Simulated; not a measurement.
# Charge state +1 of Pt_Ca in CaO (Fm-3m), part 2 of 2

Wanted: the geometry of Pt_Ca at charge +1 in CaO (Fm-3m), and the states that it brings. We take a cell of 54 host atoms with 1 Ca taken out and 1 Pt put in.

Plane-wave PAW DFT, r2SCAN; relaxation and single points of a defect supercell at fixed charge in a uniform background.

So far: Set-up; Geometry, r2SCAN.

## (2) Geometry, r2SCAN (continued)

Level of this step: plane-wave PAW DFT, r2SCAN; relaxation of all atoms of a defect supercell at fixed charge in a uniform background; PAW set soft_1.

Relaxation path:

```
step  energy less that of the first step (eV)  largest force component (eV/Å)
   1                                   0.0000                          1.6317
   2                                  -0.3949                          1.0895
   3                                  -1.1702                          0.8002
   4                                  -1.3194                          0.5787
   5                                  -1.3638                          0.2432
   6                                  -1.3939                          0.0598
   7                                  -1.3947                          0.0046
```

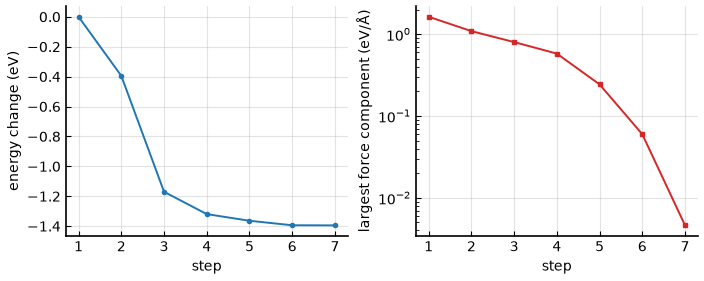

Energy and largest force along the relaxation.

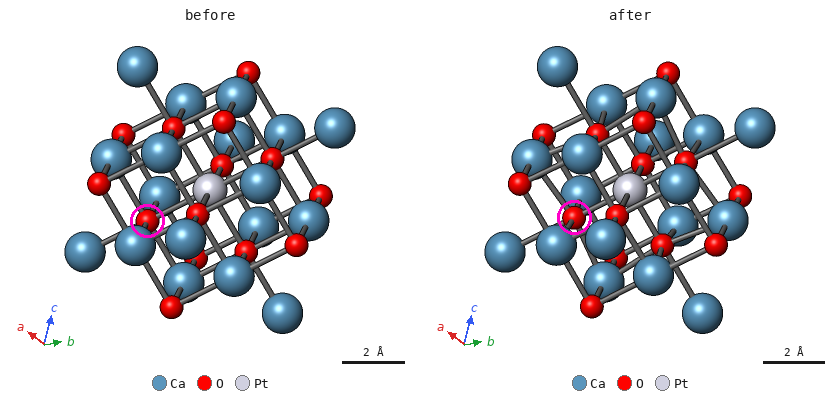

Before and after: the atoms that start within 5 Å of the centre. O44, which moves most, is ringed if it is among them.

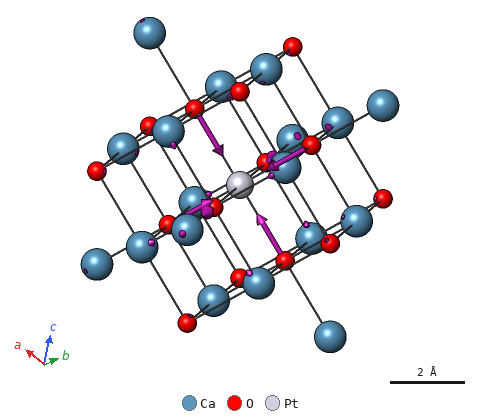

Displacements in the relaxation from the typed sites near the centre, exaggerated, the mean shift taken out; the longest in the cell stands for 0.25 Å.

The atoms that moved most (Å, from the sites as typed, ahead of the random displacement, the mean shift of all atoms taken out):

```
atom      dx      dy      dz  length
 O44   0.245  -0.001  -0.001   0.245
 O46   0.001  -0.245   0.001   0.245
 O32   0.000   0.244  -0.001   0.244
 O34  -0.244   0.000   0.001   0.244
 O28   0.000  -0.001  -0.132   0.132
 O50   0.001   0.000   0.132   0.132
 O12   0.022   0.000  -0.033   0.040
 O38   0.021   0.000   0.034   0.040
```

The largest force component ends at 0.0046 eV/Å, within the tolerance of 0.02 eV/Å. The energy fell by 1.39 eV, counted from the randomly displaced start.

Neighbours of Pt51 at the end:

```
atom  distance (Å)
 O44         2.153
 O46         2.153
 O32         2.153
 O34         2.153
 O50         2.529
 O28         2.530
Ca21         3.375
 Ca9         3.376
Ca53         3.376
Ca49         3.376
Ca37         3.379
Ca13         3.379
Ca35         3.379
Ca47         3.379
Ca15         3.380
Ca39         3.380
```

## (3) Levels and charges at this geometry

Defect states can disperse in a cell of this size, so the energy is taken again at a 2×2×2 shifted mesh, on the relaxed structure. This run also reports how far each state near the gap is spread, and the spin density at the nuclei.

The sampling is now a 2×2×2 shifted mesh.

File qp1_M1.point/input.yaml:

```yaml
crystal:
  checkpoint: "../qp1_M1.relax.run"
  host: checkpoint
total_charge: 1
basis:
  ecutwfc: 500
  xc_grid: 2
hamiltonian:
  xc: r2scan
  pseudopotentials: { kind: paw, paw: { folder: soft_1 } }
kpoints:
  mp_grid: { grid: [2, 2, 2], shift: [0.5, 0.5, 0.5] }
magnetization:
  spin_polarized: true
  initial_magnetization: 1
  spin_locking: { lock_magnetization: hard }
scf:
  occupations: { method: fermi_dirac, width: 0.01 }
  max_iter: 100
output:
  forces: true
  eigenvalues: true
  charged_corrections:
    epsilon: 3.85
    static_epsilon: 16.67
    defect_position: [0.666667, 0.666667, 0.333333]
  eigenstates: { localisation: true }
  populations: true
  efg: {}
checkpoint:
  read: "../qp1_M1.relax.run"
  write: "../qp1_M1.point.run"
  compress: false
  write_wavefunctions: false
  write_every: 100000
```

Launch:

```sh
$ dft run input.yaml --threads 4 --pin off --max-ram 15073MiB --backend cpu --events-out ev --progress --plain --runs-dir out
```

Numbers of over 12 decimals in the logs are rounded to 6 here.

Log:

```text
[...]
crystal.checkpoint: the structure is that of <dir>, a `relax` run, at its step 7: its result, under r2scan at a charge of 1 e; 54 atoms read, 0 with a starting moment; crystal.structure_sha256 for this input is
Pt: output.efg is read without spin–orbit coupling, which moves field gradients at and beside such atoms by some per cent and up to a factor of two; PAW files take it under magnetization.noncollinear and magnetization.spin_orbit
[...]
Crystal: 54 atoms, lattice volume = 744.345 Å³
Basis set: ecut = 500 eV, 18883 PW (Γ), exchange–correlation on 150×150×150 points (8 copies of the dense FFT grid, shifted against one another)
Bands: 274, of which v1, the nominal top of the filled ones, is band 220 counted from 1 (219 counted from 0)
Symmetry: 1 space group operations
[...]
k-points: 4 of 8 (time reversal used)
[...]
Stability of the state it starts from, as read at its close in the collinear treatment: not read, because the mixer in use, unlike msr1, does not test its closes by its own steps (another_mixer); its run was given moments
Starting moments: Σ|m| = 1 μB on 54 of 54 sites; this step starts from the density that it was given
[...]
SCF iter   8: F=-75359.615515 eV  HF=-75359.615515 eV  |F-HF|=3.49e-9  |Δ(HF+E_count)|=   5.27e-8  Δρ=1.40e-6 (↑1.34e-6 ↓1.40e-6)  dr2=2.66e-8  dr2_τ=5.72e-10  dr2_m=5.07e-10  M=1.000 μB ∫|m|=1.134 μB  ethr=2.28e-11  ⟨swp⟩=17.1  Hψ=11603  notcnv=0
SCF 1 converged in 8 iterations: F = -75359.615515 eV  dr2 = 2.66e-8
[...]
this state was not tested for a lower state beside it, because the mixer in use, unlike msr1, does not test its closes by its own steps (another_mixer; see scf.mixing.algorithm and scf.lower_state_search)
SCF converged after 8 iterations
Magnetization: 1.0000 μB (220.0000 up, 219.0000 down)
Absolute magnetization: 1.1356 μB (∫|ρ↑−ρ↓|, with the PAW one-centre terms)
[...]
Per-site moments (μB) at R_I (Å): [(0.00586609, 0.949581), (0.000113075, 0.987312), (-1.7025358751208398e-5, 0.989228), [... 51 left out ...]
Free energy (F): -75359.615515 eV
[...]
Internal energy: -75359.615515 eV  (E = F + TS)
E sigma→0 (E₀):  -75359.615515 eV
Fermi energy:    9.258790 (↑ 9.508157, ↓ 8.996131) eV
[...]
--- Forces (eV/Å), atoms counted from 1 ---
  atom   1  Ca     0.00073389     0.00091339    -0.00020169
  atom   2  O     -0.00242685    -0.00145344    -0.00087270
  [... 18 atoms left out ...]
  atom  21  Ca     0.00327380    -0.00409282    -0.00029391
  [... 6 atoms left out ...]
  atom  28  O      0.00300221     0.00436073     0.01187086
  [... 3 atoms left out ...]
  atom  32  O      0.00108618    -0.00782531     0.00642529
  [... 1 atom left out ...]
  atom  34  O      0.00749377    -0.00157595    -0.00713515
  [... 2 atoms left out ...]
  atom  37  Ca    -0.00079727     0.00047310    -0.00036145
  [... 6 atoms left out ...]
  atom  44  O     -0.00895632     0.00178324     0.00620062
  [... 1 atom left out ...]
  atom  46  O     -0.00228869     0.00890841    -0.00697351
  [... 3 atoms left out ...]
  atom  50  O     -0.00484462    -0.00338116    -0.00879033
  atom  51  Pt    -0.00076921    -0.00017277    -0.00182100
  [... 1 atom left out ...]
  atom  53  Ca    -0.00027659     0.00033248    -0.00254227
  [... 1 atom left out ...]
  max |Σ_I F_I| component: 1.96e-2 eV/Å
--- PAW observables at the nuclei: V_zz in 10²¹ V/m², potentials from the cell's mean, atoms counted from 1 ---
  [... 40 lines on atoms farther from the defect left out ...]
  atom  21  Ca V_zz =    +1.819617   η = 0.1334   by run symmetry: allowed
            electrostatic potential = -2216.903696 V   contact ρ = 41613.975445 e/Å³   contact ρ_s (e/Å³): all electrons -0.001258, valence -0.001037
  [... 12 lines on atoms farther from the defect left out ...]
  atom  28  O  V_zz =    +6.002409   η = 0.0006   by run symmetry: allowed
[...]
atom  32  O  V_zz =   +12.327012   η = 0.0331   by run symmetry: allowed
[...]
atom  34  O  V_zz =   +12.322915   η = 0.0334   by run symmetry: allowed
[...]
atom  37  Ca V_zz =    +1.088065   η = 0.0756   by run symmetry: allowed
[...]
atom  44  O  V_zz =   +12.335706   η = 0.0331   by run symmetry: allowed
[...]
atom  46  O  V_zz =   +12.332438   η = 0.0332   by run symmetry: allowed
[...]
atom  50  O  V_zz =    +6.016633   η = 0.0006   by run symmetry: allowed
[...]
atom  51  Pt V_zz =    -6.576080   η = 0.0008   by run symmetry: allowed
[...]
atom  53  Ca V_zz =    +1.815116   η = 0.1238   by run symmetry: allowed
[...]
--- Charged-cell corrections in eV (Makov–Payne, q = +1.000 e, ε = 3.850 of the electrons, 16.670 with the ions) ---
[...]
E_corr1          = +0.595995  (monopole, q²α_M/2εL)
  F Makov-Payne    = n/a  (the rows are of the electrons' constant alone; dft place-levels tells what screens the charge)
[...]
--- Band table (eV; the first three rows and the last of 8) ---
[...]
[... further k-points left out ...]
--- Löwdin populations: 54 sites ---
  site symbol       q [e]    m [muB]
     0     Ca      8.3311     0.0026
     1      O      7.3625     0.0001
  [... 18 atoms left out ...]
    20     Ca      8.3335    -0.0001
  [... 6 atoms left out ...]
    27      O      7.2579     0.2014
  [... 3 atoms left out ...]
    31      O      7.1674     0.0081
  [... 1 atom left out ...]
    33      O      7.1675     0.0081
  [... 2 atoms left out ...]
    36     Ca      8.3334    -0.0010
  [... 6 atoms left out ...]
    43      O      7.1673     0.0081
  [... 1 atom left out ...]
    45      O      7.1673     0.0081
  [... 3 atoms left out ...]
    49      O      7.2577     0.2016
    50     Pt     16.9594     0.5726
  [... 1 atom left out ...]
    52     Ca      8.3335    -0.0001
  [... 1 atom left out ...]
  spilling = 0.017235 (of n_electrons = 439.000000)
```

Wall time 10 min (4 threads of AMD EPYC 7571, shared host); peak memory 5.5 GiB.

In the SCF lines HF is the Harris–Foulkes energy and dr2 the Hartree energy of the density residual, in eV; the loop may stop once dr2 is under the threshold and the program's other checks hold. Hψ counts applications of the Hamiltonian.

Under r2SCAN at a 2×2×2 shifted mesh the largest force component on this structure is 0.01 eV/Å.

States next to the filling edge at the first k-point, on the run's own zero (eigenstates.tsv). The participation number counts the atoms that a state is spread over, of 54; bands count from 0.

```
spin  band  energy (eV)  occupation  participation  largest share on  share
down   213        7.386        1.00           25.4                O8   0.06
down   214        7.522        1.00           26.6               O26   0.05
down   215        7.536        1.00           23.3               O26   0.06
down   216        7.788        1.00            4.4              Pt51   0.44
down   217        7.793        1.00            4.6              Pt51   0.43
down   218        7.992        1.00            3.8              Pt51   0.46
down   219        9.979        0.00            2.8              Pt51   0.54
down   220       10.734        0.00            3.4              Pt51   0.51
down   221       12.375        0.00           41.8               Ca7   0.04
down   222       12.427        0.00           43.9               Ca9   0.03
down   223       12.445        0.00           43.7               Ca5   0.03
  up   214        7.505        1.00           24.9               O26   0.06
  up   215        7.527        1.00           23.2               O26   0.06
  up   216        7.686        1.00            5.0              Pt51   0.41
  up   217        7.692        1.00            5.2              Pt51   0.40
  up   218        7.850        1.00            4.4              Pt51   0.42
  up   219        8.549        1.00            3.6              Pt51   0.43
  up   220       10.476        0.00            3.5              Pt51   0.49
  up   221       12.373        0.00           41.7               Ca7   0.04
  up   222       12.425        0.00           43.9               Ca9   0.03
  up   223       12.442        0.00           43.8               Ca5   0.03
  up   224       12.813        0.00           32.3              Pt51   0.10
```

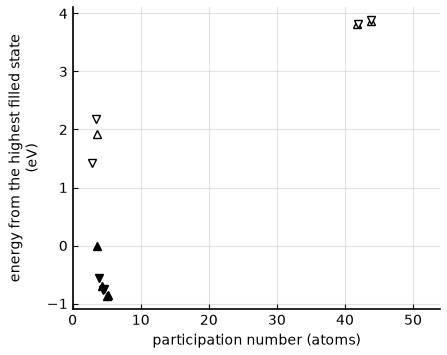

States next to the filling edge at the first k-point: energy against spread. Filled marks are occupied, open marks empty; triangles up and down are the spins.

Under r2SCAN at the first k-point of a 2×2×2 shifted mesh, the highest filled state is spin up, spread over 4 of 54 atoms, and the lowest empty one, 1.43 eV above it, is spin down, spread over 3 of 54 atoms.

Valence electrons by atom (Löwdin), nearest atoms first, with the excess over far atoms of the same element, which can also hold differences between inequivalent host sites (the log counts sites from 0):

```
atom  distance from the centre (Å)  electrons  excess
Pt51                          0.00     16.959       -
 O34                          2.15      7.168  -0.194
 O32                          2.15      7.167  -0.195
 O46                          2.15      7.167  -0.195
 O44                          2.15      7.167  -0.195
 O50                          2.53      7.258  -0.104
 O28                          2.53      7.258  -0.104
Ca21                          3.37      8.334   0.001
```

The largest moments in the atoms' spheres: Pt51 0.49, O50 0.19, O28 0.19, Ca1 0.01, Ca29 0.01, O6 0.00 μB.

Contact couplings A = (2/3) μ0 ge μB gN μN ρs / (2S h), for each element's most abundant magnetic isotope:

```
atom  isotope  distance from the centre (Å)  contact spin density (e/Å³)  A (MHz)
Pt51    195Pt                          0.00                         7.67   1108.5
 O50      17O                          2.53                        0.805    -72.3
 O28      17O                          2.53                        0.805    -72.3
 Ca1     43Ca                          4.83                        0.182     -8.1
Ca29     43Ca                          4.83                        0.182     -8.1
 O44      17O                          2.15                       0.0426     -3.8
 O46      17O                          2.15                       0.0426     -3.8
 O32      17O                          2.15                       0.0425     -3.8
 O34      17O                          2.15                       0.0425     -3.8
  O6      17O                          7.19                       0.0199     -1.8
```

From the caveats of place-levels on the r2SCAN run of this state at a 2×2×2 shifted mesh, each cut to its opening words:

- charge +1 (1 μB): its alignment with the host at atomic sites is doubtful: the cell is too small to show whether the defect's potential has decayed: take a larger one
- charge +1 (1 μB): flagged: stability check not made

## (4) Results

```json
{"charge": "+1", "total moment": "1.00 μB, locked in the input", "energy gained in the first finished relaxation of this state as set up": "1.39 eV, from the randomly displaced start", "largest displacement from the ideal sites": "0.25 Å", "neighbours of Pt51": "O 2.15, O 2.15, O 2.15, O 2.15, O 2.53, O 2.53 Å", "correction by place-levels, image charge and alignment (r2SCAN)": "0.33 eV", "move of Pt51 off its site": "0.00 Å", "highest filled state at the first k-point": "spin up, spread over 4 of 54 atoms", "lowest empty state at the first k-point": "1.43 eV above it, spin down, spread over 3 of 54 atoms", "largest moment in an atom's sphere": "0.49 μB on Pt51", "largest contact hyperfine coupling": "1109 MHz (195Pt, Pt51)"}
```

What this shows: At charge +1 the cell relaxes by 1.39 eV from its start (a figure that depends in part on that start) in its first finished relaxation; after the last one (r2SCAN) atoms stand up to 0.25 Å from the ideal sites; at the first k-point the highest filled state is spread over 4 of 54 atoms and the lowest empty one lies 1.43 eV above it. place-levels (r2SCAN) holds charge +1 at 1 μB, and puts (+1/0) at 1.77 eV above the valence top, with a gap of 4.20 eV. The energy fell by 1.395 eV from the randomly displaced start; against the sites as typed, O44 ends farthest off, by 0.25 Å, once the mean shift is taken out. Against a neutral run at the same places, place-levels reads the difference in charge as narrow (1.29 Å where it is widest against the cell, wide from 1.44 Å); the carrier so read can be that of either run. Keep in mind: r2SCAN makes the gap too small and tends to spread out bound carriers; spin–orbit coupling, which can matter with heavy atoms, is left out.

[Logs are printed without paths, hosts, clocks, repeated set-up lines and the standing remarks that a program may print on its own settings, such as how far it seeks lower states.]

[Hosts, paths, dates, database ids (printed as entryN), source tags and the programs' standing remarks are cut or masked in the printed files.]

[A defect's name tells the site on which it was built; relaxed atoms can leave that site.]

[For some hosts the program warned that the k-mesh of the response run may be too coarse for force constants and the static dielectric constant; such warnings are not shown here.]
